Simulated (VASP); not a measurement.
# K₂S: infrared lines

K₂S (space group Fm3̄m, No. 225), a = 7.199 Å. The modes were computed with LDA in VASP, at the computed lattice constants. Each line is drawn with a width of 4 cm⁻¹, chosen for the plot; the lines are those of transverse modes, and the longitudinal ones of polar modes lie higher.

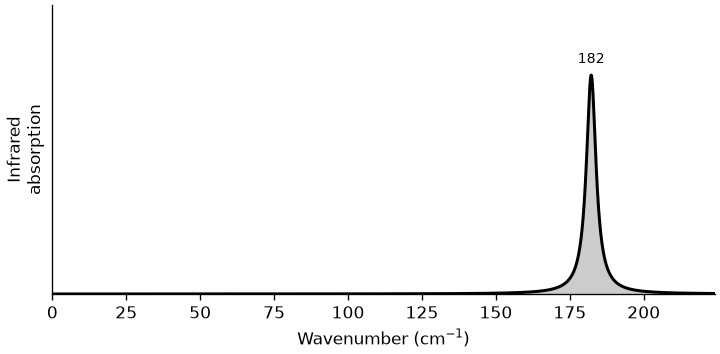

Of the 9 modes at the zone centre three are acoustic. The other 6 lie at two frequencies. Only the mode at 182.2 cm⁻¹ shows in the infrared spectrum.

| frequency (cm⁻¹) | modes | infrared (strongest = 100) |
| --- | --- | --- |
| 133.9 | 3 | 0 |
| 182.2 | 3 | 100 |

Cost of the run (VASP, DFPT phonons and dielectric response, LDA, K2S, 3 atoms, k-mesh 10×10×10, cutoff 500 eV): 4.7 min of wall time on 4 MPI ranks of Intel Xeon 6975P-C (Granite Rapids), shared host.
